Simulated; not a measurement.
# Geometry relaxation of ThRhSi$_{3}$ (part 1 of 2)

ThRhSi$_{3}$ (I4mm, 5 atoms in the cell), computed with DFT r2SCAN, scalar-relativistic, plane waves, PAW, no spin polarisation.

The structure derives from a Materials Project entry. It belongs to a series of runs on one base structure; here: volume × 1.02.

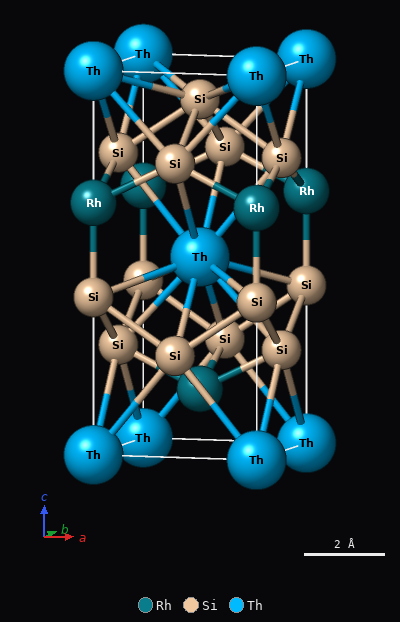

Figure 1. The input geometry (ball-and-stick view of the cell 2 times as large as that of the calculation, set on its symmetry axes, seen slightly off an axis).

## Input
```yaml
crystal:
  lattice:
    - [-2.1467487618, 2.1467487618, 4.8616021651]
    - [2.1467487618, -2.1467487618, 4.8616021651]
    - [2.1467487618, 2.1467487618, -4.8616021651]
  atoms:
    - { symbol: Rh, position: [0.6558542241, 0.6558542241, 0.0] }
    - { symbol: Si, position: [0.4102163888, 0.4102163888, 0.0] }
    - { symbol: Si, position: [0.2642115066, 0.7642115066, 0.5] }
    - { symbol: Si, position: [0.7642115066, 0.2642115066, 0.5] }
    - { symbol: Th, position: [0.9995063842, 0.9995063842, 0.0] }
basis:
  ecutwfc: 500
  ecutrho_ratio: 4
kpoints:
  mp_grid: { grid: [8, 8, 8] }
hamiltonian:
  xc: r2scan
scf:
  occupations: { method: gaussian, width: 0.05 }
output:
  forces: true
  stress: true
  eigenvalues: true
relax:
  f_tol: 0.01
  max_steps: 40
  cell: { stress_tol: 0.1, fix: [volume] }
```

Run on 8 threads of Arm Neoverse V2, 24 GiB of memory available, shared host.

Launched with:
```bash
dft run input.yaml --threads 8 --pin off --max-ram 12288MiB --backend cpu --events-out ev --progress --plain --runs-dir out
```

## Log
```
Engine: dft, aarch64-unknown-linux-gnu
Pseudopotentials: kind: paw
Pseudopotential: Rh, paw, valence charge 17, recommended cutoff 500 eV (meta_gga), Rh.paw
Pseudopotential: Si, paw, valence charge 4, recommended cutoff 500 eV (meta_gga), Si.paw
Pseudopotential: Th, paw, valence charge 12, recommended cutoff 500 eV (meta_gga), Th.paw
Functional definition: r2SCAN
  parameter k0 = 0.174
  parameter k1 = 0.065
  parameter a1 = 4.9479
  exchange = r2scan_x(k0 = k0, k1 = k1, a1 = a1)
  correlation = r2scan_c
Crystal: 5 atoms, lattice volume = 89.619 Å³
Basis set: ecut = 500 eV, 2289 PW (Γ), exchange–correlation on 180×180×180 points (64 copies of the dense FFT grid, shifted against one another)
Bands: 26, of which v1, the nominal top of the filled ones, is band 21 counted from 1 (20 counted from 0)
Symmetry: 8 space group operations
Space group: I4mm (ITA 107), of the structure as read, at distance tolerance 4.5e-5 Å
k-points: 59 of 512 (time reversal used)
Non-local potential: Rh, projectors of the file, l = 0: 3, l = 1: 2, l = 2: 2, l = 3: 1
Non-local potential: Si, projectors of the file, l = 0: 2, l = 1: 2, l = 2: 2
Non-local potential: Th, projectors of the file, l = 0: 3, l = 1: 2, l = 2: 2, l = 3: 3
PAW form: soft (Blöchl's): semilocal exchange-correlation on the pseudo side does not see the compensation charge
PAW frozen core: Rh, regenerated for the run's functional (the file was generated under x = pbe(κ = 0.804, μ = 0.2195149727645171), c = pbe(β = 0.06672455060314922))
PAW frozen core: Si, regenerated for the run's functional (the file was generated under x = pbe(κ = 0.804, μ = 0.2195149727645171), c = pbe(β = 0.06672455060314922))
PAW frozen core: Th, regenerated for the run's functional (the file was generated under x = pbe(κ = 0.804, μ = 0.2195149727645171), c = pbe(β = 0.06672455060314922))
PAW one-centre angular grid: Rh, 590 points (default); XC on 160 Gauss nodes
PAW one-centre angular grid: Si, 302 points (default); XC on 160 Gauss nodes
PAW one-centre angular grid: Th, 974 points (default); XC on 160 Gauss nodes
Initial density: superposition of atomic densities (neutral atoms: chi_scale 0, normalization atom), corrected by the library's trained network
Initial wavefunctions: pseudopotential atomic-orbital guess
Functional: x = r2scan, c = r2scan; τ floored in thin density (d = 2e-4 eV/Å³)
SCF iter   1: F=—  HF=-21581.124104 eV  |F-HF|=—  |Δ(HF+E_count)|=         —  Δρ=1.06e-2  dr2=2.18e-1  dr2_τ=4.85e-2  ethr=1.77e-3  ⟨swp⟩=5.4  Hψ=6981  notcnv=0
preconditioner: auto → Kerker (q_TF=auto, 2.395 Å⁻¹)  [metal: Δε(μ)=0.036 eV  Ē_g=9.122 eV  σ=0.050 eV  W_gap=0.37  n_scr=14 (ndim 8)  ℏωp=21.8 eV  f_vac=0.000  D(μ)=1.46/eV (n_scr^D=10)]
SCF iter   2: F=—  HF=-21581.182692 eV  |F-HF|=—  |Δ(HF+E_count)|=   5.86e-2  Δρ=6.55e-3  dr2=4.12e-2  dr2_τ=6.50e-3  ethr=5.31e-4  ⟨swp⟩=3.1  Hψ=3136  notcnv=0  defer=73
preconditioner: auto → none  [insulator: Δε(μ)=0.069 eV  Ē_g=9.025 eV  σ=0.050 eV  W_gap=0.62  n_scr=14 (ndim 8)  ℏωp=21.8 eV  f_vac=0.000  D(μ)=1.25/eV (n_scr^D=2)  ε∞_Penn≈6.9]
SCF iter   3: F=—  HF=-21581.183790 eV  |F-HF|=—  |Δ(HF+E_count)|=   1.10e-3  Δρ=3.20e-3  dr2=1.82e-2  dr2_τ=1.07e-3  ethr=1.00e-4  ⟨swp⟩=3.2  Hψ=2879  notcnv=0  defer=73
SCF iter   4: F=—  HF=-21581.181661 eV  |F-HF|=—  |Δ(HF+E_count)|=   2.13e-3  Δρ=1.71e-3  dr2=3.35e-3  dr2_τ=1.49e-4  ethr=4.43e-5  ⟨swp⟩=2.5  Hψ=2488  notcnv=0  defer=73
SCF iter   5: F=—  HF=-21581.181976 eV  |F-HF|=—  |Δ(HF+E_count)|=   3.15e-4  Δρ=7.61e-4  dr2=5.25e-4  dr2_τ=1.20e-5  ethr=8.17e-6  ⟨swp⟩=2.0  Hψ=2060  notcnv=0  defer=73
SCF iter   6: F=—  HF=-21581.182123 eV  |F-HF|=—  |Δ(HF+E_count)|=   1.47e-4  Δρ=2.32e-4  dr2=5.42e-5  dr2_τ=2.54e-6  ethr=1.28e-6  ⟨swp⟩=2.0  Hψ=2167  notcnv=0  defer=73
SCF iter   7: F=—  HF=-21581.182139 eV  |F-HF|=—  |Δ(HF+E_count)|=   1.60e-5  Δρ=6.47e-5  dr2=2.80e-6  dr2_τ=9.32e-8  ethr=1.32e-7  ⟨swp⟩=2.0  Hψ=2432  notcnv=0  defer=72
SCF iter   8: F=—  HF=-21581.182143 eV  |F-HF|=—  |Δ(HF+E_count)|=   3.85e-6  Δρ=2.37e-5  dr2=6.99e-7  dr2_τ=2.73e-8  ethr=6.84e-9  ⟨swp⟩=2.0  Hψ=2377  notcnv=0  defer=72
SCF iter   9: F=-21581.182144 eV  HF=-21581.182144 eV  |F-HF|=5.18e-8  |Δ(HF+E_count)|=   3.31e-7  Δρ=7.55e-6  dr2=3.79e-8  dr2_τ=1.07e-9  ethr=2.44e-10  ⟨swp⟩=9.6  Hψ=7991  notcnv=0
SCF 1 converged in 9 iterations: F = -21581.182144 eV  dr2 = 3.79e-8
  greatest PAW one-centre occupation: 1.000 electrons in one spin orbital (limit 2), on the Rh atom at site 0 (counted from 0), in its partial waves of l = 1
relax step   1: F+E_penalty+E_count = -21581.18214368 eV  Δ(F+E_penalty+E_count) = +0.000e0 eV  max|allowed force component| = 8.932e-2 eV/Å  Δτ_max = 0.0000 Å  P = -2.945 GPa  Ω = 89.619 Å³  fix = [volume]  reactions: volume -2.945 GPa  (9 SCF iters, dr2 threshold 1.00e-7 eV, accepted)
Initial density: handed on by an earlier stage of this run
Initial wavefunctions: those handed on with the density
iter 1 solved again at ethr=6.50e-6 eV; its pass at ethr=3.10e-3 eV (dr2=2.66e-3 eV) is discarded
SCF iter   1: F=—  HF=-21581.174360 eV  |F-HF|=—  |Δ(HF+E_count)|=         —  Δρ=1.32e-3  dr2=2.67e-3  dr2_τ=1.45e-2  ethr=6.50e-6  ⟨swp⟩=2.2  Hψ=8745  notcnv=0
preconditioner: auto → none  [insulator: Δε(μ)=0.054 eV  Ē_g=8.964 eV  σ=0.050 eV  W_gap=0.51  n_scr=14 (ndim 8)  ℏωp=21.8 eV  f_vac=0.000  D(μ)=1.22/eV (n_scr^D=2)  ε∞_Penn≈6.9]
SCF iter   2: F=—  HF=-21581.183333 eV  |F-HF|=—  |Δ(HF+E_count)|=   8.97e-3  Δρ=1.19e-3  dr2=2.78e-3  dr2_τ=1.35e-4  ethr=6.50e-6  ⟨swp⟩=2.0  Hψ=2837  notcnv=0
SCF iter   3: F=—  HF=-21581.183055 eV  |F-HF|=—  |Δ(HF+E_count)|=   2.78e-4  Δρ=8.91e-4  dr2=1.08e-3  dr2_τ=8.22e-5  ethr=6.50e-6  ⟨swp⟩=2.0  Hψ=2156  notcnv=0
SCF iter   4: F=—  HF=-21581.182922 eV  |F-HF|=—  |Δ(HF+E_count)|=   1.33e-4  Δρ=3.30e-4  dr2=7.06e-5  dr2_τ=5.72e-6  ethr=2.64e-6  ⟨swp⟩=2.1  Hψ=1865  notcnv=0
SCF iter   5: F=—  HF=-21581.182920 eV  |F-HF|=—  |Δ(HF+E_count)|=   2.05e-6  Δρ=1.11e-4  dr2=8.96e-6  dr2_τ=6.46e-7  ethr=1.72e-7  ⟨swp⟩=2.3  Hψ=2135  notcnv=0
SCF iter   6: F=—  HF=-21581.182922 eV  |F-HF|=—  |Δ(HF+E_count)|=   1.97e-6  Δρ=4.11e-5  dr2=3.02e-6  dr2_τ=1.82e-7  ethr=2.19e-8  ⟨swp⟩=2.0  Hψ=2435  notcnv=0
SCF iter   7: F=-21581.182921 eV  HF=-21581.182921 eV  |F-HF|=5.74e-8  |Δ(HF+E_count)|=   3.84e-7  Δρ=1.15e-5  dr2=6.94e-8  dr2_τ=4.13e-9  ethr=1.22e-9  ⟨swp⟩=3.8  Hψ=7068  notcnv=0
SCF 2 converged in 7 iterations: F = -21581.182921 eV  dr2 = 6.94e-8
relax step   2: F+E_penalty+E_count = -21581.18292121 eV  Δ(F+E_penalty+E_count) = -7.775e-4 eV  max|allowed force component| = 6.737e-2 eV/Å  Δτ_max = 0.0152 Å  P = -2.712 GPa  Ω = 89.619 Å³  energy of the carried Pulay correction = -2.568e-18 eV  fix = [volume]  reactions: volume -2.712 GPa  (7 SCF iters, dr2 threshold 4.99e-7 eV, accepted)
iter 1 solved again at ethr=1.10e-6 eV; its pass at ethr=3.10e-3 eV (dr2=4.50e-4 eV) is discarded
SCF iter   1: F=—  HF=-21581.182998 eV  |F-HF|=—  |Δ(HF+E_count)|=         —  Δρ=4.22e-4  dr2=4.44e-4  dr2_τ=2.51e-4  ethr=1.10e-6  ⟨swp⟩=2.1  Hψ=9073  notcnv=0
preconditioner: auto → Kerker (q_TF=auto, 2.395 Å⁻¹)  [metal: Δε(μ)=0.044 eV  Ē_g=8.968 eV  σ=0.050 eV  W_gap=0.45  n_scr=14 (ndim 8)  ℏωp=21.8 eV  f_vac=0.000  D(μ)=1.42/eV (n_scr^D=10)]
SCF iter   2: F=—  HF=-21581.183399 eV  |F-HF|=—  |Δ(HF+E_count)|=   4.01e-4  Δρ=2.29e-4  dr2=1.43e-4  dr2_τ=1.53e-6  ethr=1.08e-6  ⟨swp⟩=2.0  Hψ=2469  notcnv=0
SCF iter   3: F=—  HF=-21581.183357 eV  |F-HF|=—  |Δ(HF+E_count)|=   4.20e-5  Δρ=9.20e-5  dr2=1.85e-5  dr2_τ=1.07e-6  ethr=3.50e-7  ⟨swp⟩=2.0  Hψ=2153  notcnv=0
SCF iter   4: F=—  HF=-21581.183356 eV  |F-HF|=—  |Δ(HF+E_count)|=   1.44e-6  Δρ=4.71e-5  dr2=3.40e-6  dr2_τ=1.81e-7  ethr=4.50e-8  ⟨swp⟩=2.0  Hψ=2025  notcnv=0
SCF iter   5: F=—  HF=-21581.183356 eV  |F-HF|=—  |Δ(HF+E_count)|=   5.76e-8  Δρ=2.44e-5  dr2=6.90e-7  dr2_τ=3.34e-8  ethr=8.28e-9  ⟨swp⟩=2.1  Hψ=2162  notcnv=0
SCF iter   6: F=-21581.183356 eV  HF=-21581.183356 eV  |F-HF|=9.79e-9  |Δ(HF+E_count)|=   2.59e-7  Δρ=8.31e-6  dr2=8.81e-8  dr2_τ=1.89e-9  ethr=6.92e-10  ⟨swp⟩=6.2  Hψ=6822  notcnv=0
SCF 3 converged in 6 iterations: F = -21581.183356 eV  dr2 = 8.81e-8
relax step   3: F+E_penalty+E_count = -21581.18335621 eV  Δ(F+E_penalty+E_count) = -4.350e-4 eV  max|allowed force component| = 1.542e-2 eV/Å  Δτ_max = 0.0049 Å  P = -2.715 GPa  Ω = 89.619 Å³  energy of the carried Pulay correction = +9.246e-17 eV  fix = [volume]  reactions: volume -2.715 GPa  (6 SCF iters, dr2 threshold 2.84e-7 eV, accepted)
iter 1 solved again at ethr=1.94e-8 eV; its pass at ethr=3.10e-3 eV (dr2=7.96e-6 eV) is discarded
SCF iter   1: F=—  HF=-21581.183371 eV  |F-HF|=—  |Δ(HF+E_count)|=         —  Δρ=7.87e-5  dr2=8.20e-6  dr2_τ=2.22e-5  ethr=1.94e-8  ⟨swp⟩=2.3  Hψ=8497  notcnv=0
preconditioner: auto → none  [insulator: Δε(μ)=0.050 eV  Ē_g=8.969 eV  σ=0.050 eV  W_gap=0.50  n_scr=14 (ndim 8)  ℏωp=21.8 eV  f_vac=0.000  D(μ)=1.37/eV (n_scr^D=10)  ε∞_Penn≈6.9]
SCF iter   2: F=—  HF=-21581.183383 eV  |F-HF|=—  |Δ(HF+E_count)|=   1.21e-5  Δρ=4.58e-5  dr2=3.78e-6  dr2_τ=2.02e-7  ethr=1.94e-8  ⟨swp⟩=2.0  Hψ=2727  notcnv=0
SCF iter   3: F=—  HF=-21581.183383 eV  |F-HF|=—  |Δ(HF+E_count)|=   6.90e-7  Δρ=2.59e-5  dr2=5.19e-7  dr2_τ=4.16e-8  ethr=9.23e-9  ⟨swp⟩=2.0  Hψ=2296  notcnv=0
SCF iter   4: F=—  HF=-21581.183383 eV  |F-HF|=—  |Δ(HF+E_count)|=   1.42e-7  Δρ=2.49e-5  dr2=8.10e-7  dr2_τ=5.35e-8  ethr=1.27e-9  ⟨swp⟩=2.0  Hψ=2176  notcnv=0
SCF iter   5: F=—  HF=-21581.183383 eV  |F-HF|=—  |Δ(HF+E_count)|=   6.81e-8  Δρ=6.72e-6  dr2=3.32e-8  dr2_τ=5.18e-9  ethr=1.27e-9  ⟨swp⟩=2.0  Hψ=2061  notcnv=0
SCF iter   6: F=-21581.183383 eV  HF=-21581.183383 eV  |F-HF|=1.95e-9  |Δ(HF+E_count)|=   6.91e-9  Δρ=2.45e-6  dr2=2.53e-9  dr2_τ=2.39e-10  ethr=3.62e-11  ⟨swp⟩=4.1  Hψ=5154  notcnv=0
SCF 4 converged in 6 iterations: F = -21581.183383 eV  dr2 = 2.53e-9
relax step   4: F+E_penalty+E_count = -21581.18338279 eV  Δ(F+E_penalty+E_count) = -2.657e-5 eV  max|allowed force component| = 6.438e-4 eV/Å  Δτ_max = 0.0012 Å  P = -2.729 GPa  Ω = 89.619 Å³  energy of the carried Pulay correction = +1.233e-16 eV  fix = [volume]  reactions: volume -2.729 GPa  (6 SCF iters, dr2 threshold 1.49e-8 eV, accepted)
Initial wavefunctions: pseudopotential atomic-orbital guess (no wavefunctions were taken with the density)
iter 1 solved again at ethr=3.37e-7 eV; its pass at ethr=3.10e-3 eV (dr2=1.38e-4 eV) is discarded
SCF iter   1: F=—  HF=-21581.183318 eV  |F-HF|=—  |Δ(HF+E_count)|=         —  Δρ=8.66e-5  dr2=1.19e-7  dr2_τ=8.85e-10  ethr=3.37e-7  ⟨swp⟩=3.1  Hψ=11209  notcnv=0
eigensolver tolerance schedule: the retry pair's looser diagonalisation over-reported the residual by 1162.54 of it (diagonalisation noise at 0.14 of the residual, at the tolerance the schedule requests for it); recorded, not acted on — ethr = c·dr2/N_el stays at c = 1.0e-1
preconditioner: auto → Kerker (q_TF=auto, 2.395 Å⁻¹)  [metal: Δε(μ)=0.050 eV  Ē_g=8.969 eV  σ=0.050 eV  W_gap=0.50  n_scr=14 (ndim 8)  ℏωp=21.8 eV  f_vac=0.000  D(μ)=1.37/eV (n_scr^D=10)]
SCF iter   2: F=—  HF=-21581.183362 eV  |F-HF|=—  |Δ(HF+E_count)|=   4.41e-5  Δρ=4.38e-5  dr2=3.13e-8  dr2_τ=3.17e-7  ethr=2.90e-10  ⟨swp⟩=3.1  Hψ=3372  notcnv=0
SCF iter   3: F=—  HF=-21581.183383 eV  |F-HF|=—  |Δ(HF+E_count)|=   2.04e-5  Δρ=2.19e-6  dr2=6.00e-9  dr2_τ=6.49e-10  ethr=7.62e-11  ⟨swp⟩=2.0  Hψ=2425  notcnv=0
SCF iter   4: F=-21581.183383 eV  HF=-21581.183383 eV  |F-HF|=2.36e-10  |Δ(HF+E_count)|=   3.07e-9  Δρ=4.66e-7  dr2=1.48e-10  dr2_τ=1.78e-11  ethr=1.00e-12  ⟨swp⟩=4.9  Hψ=7027  notcnv=0
SCF 5 converged in 4 iterations: F = -21581.183383 eV  dr2 = 1.48e-10
relax step   5: F+E_penalty+E_count = -21581.18338251 eV  Δ(F+E_penalty+E_count) = +2.720e-7 eV  max|allowed force component| = 6.788e-4 eV/Å  Δτ_max = 0.0000 Å  P = -2.729 GPa  Ω = 89.619 Å³  fix = [volume]  reactions: volume -2.729 GPa  stress off target by 4.43e-4 GPa on what of the cell is left free  SCF on the basis re-selected at this cell (its energy is not comparable with the rows above)  (4 SCF iters)
```

Run time: the r2SCAN fixed-volume relaxation behind this (5 atoms in its input) needed 19 s of wall time on 8 threads of Arm Neoverse V2. The machine was shared, and the program was a development build.
